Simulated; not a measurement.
Al6H (slab)

Input file:

```
crystal:
  lattice:
    - [5.7143028096, 0.0, 0.0]
    - [-2.8571514048, 4.948731398, 0.0]
    - [0.0, 0.0, 22.6016424764]
  atoms:
    - { symbol: Al, position: [0.3333333333, 0.1666666667, 0.1769782884] }
    - { symbol: Al, position: [0.3333333333, 0.6666666667, 0.1769782884] }
    - { symbol: Al, position: [0.8333333333, 0.1666666667, 0.1769782884] }
    - { symbol: Al, position: [0.8333333333, 0.6666666667, 0.1769782884] }
    - { symbol: Al, position: [0.1666666667, 0.3333333333, 0.278781791] }
    - { symbol: Al, position: [0.1666666667, 0.8333333333, 0.278781791] }
    - { symbol: Al, position: [0.6666666667, 0.3333333333, 0.278781791] }
    - { symbol: Al, position: [0.6666666667, 0.8333333333, 0.278781791] }
    - { symbol: Al, position: [0.0, 0.0, 0.3805759907] }
    - { symbol: Al, position: [0.0, 0.5, 0.3805759907] }
    - { symbol: Al, position: [0.5, 0.0, 0.3805759907] }
    - { symbol: Al, position: [0.5, 0.5, 0.3805759907] }
    - { symbol: H, position: [-0.2318743063, 0.0, 0.4429608373] }
    - { symbol: H, position: [0.2318743063, 0.0, 0.4429608373] }
basis:
  ecutwfc: 420
kpoints:
  mp_grid: { grid: [6, 6, 1] }
hamiltonian:
  xc: pbe
scf:
  occupations: { method: gaussian, width: 0.1 }
output:
  forces: true
  eigenvalues: true
  write_density: true
  write_potential: true
  elf: true
  volumetric_format: npy
efield:
  axis: 3
  dipole_correction: true
  ramp_width: 0.04
```

Launched as:

```sh
dft run input.yaml --threads 4 --pin off --max-ram 12288MiB --backend cpu --events-out ev --progress --plain --runs-dir out
```

Not relaxed (largest force 1.2 eV/Å).

Theory: DFT PBE, scalar-relativistic, plane waves, PAW.

Core electrons are frozen (PAW), and the valence fields are smoothed inside the atomic spheres.

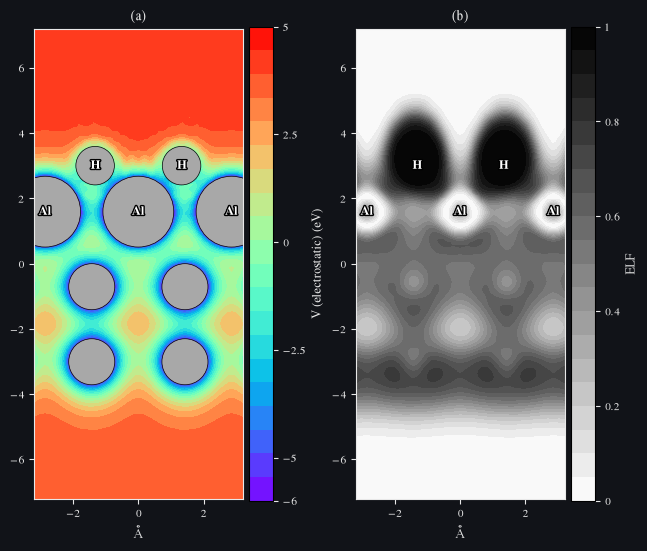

Figure 1. (a) electrostatic potential (local pseudopotential plus Hartree) felt by an electron; (b) electron localisation function on the (010) plane of the calculation cell, a cut from vacuum to vacuum. Grey discs cover the atomic cores in the potential map.

What does the map show?

- The plane passes through Al and H nuclei.
- Atoms just off the plane (Al, 0.8 Å away) can leave unmarked features too.
- Al–H (1.93 Å): the ELF climbs to about 1 towards the hydrogen.
- Al–Al (2.86 Å): the ELF is about 0.35 at the midpoint.
- Outside the cores the potential energy rises away from the atoms and is highest in the vacuum; its zero is arbitrary.

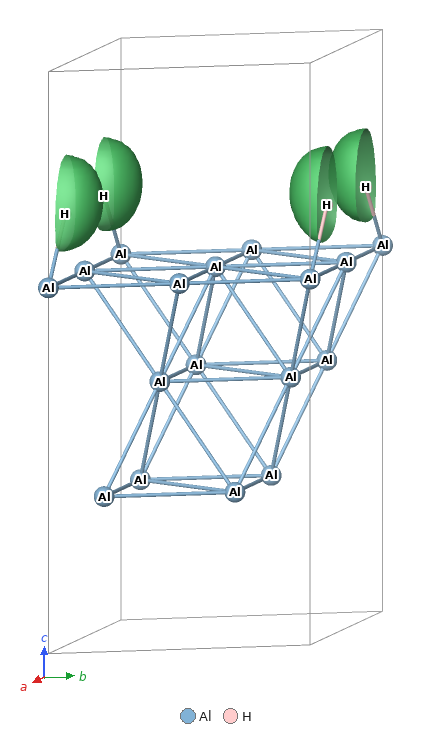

Figure 2. Isosurface of the electron localisation function at 0.85 (green), seen slightly off an axis. Core shells and regions of very low density are left out. Sticks mark near contacts.

Where are the electrons localised?

The surface consists of two regions around hydrogen nuclei, counted in one cell of 14 atoms. Counts are for one cell; the picture repeats the cell along the surface. Along the contacts the grid gives the following. Al–Al (2.83 Å): the ELF peaks at about 0.65 between the atoms.

Does the calculation make it a metal, or give it a gap?

It is gapless in this calculation (a metal or semimetal).

Cost: the PBE single point behind this (14 atoms in its input) took 9 s on 4 threads of Arm Neoverse V1, with a peak memory of 0.96 GiB. The host was shared with other jobs. The program was a development build.
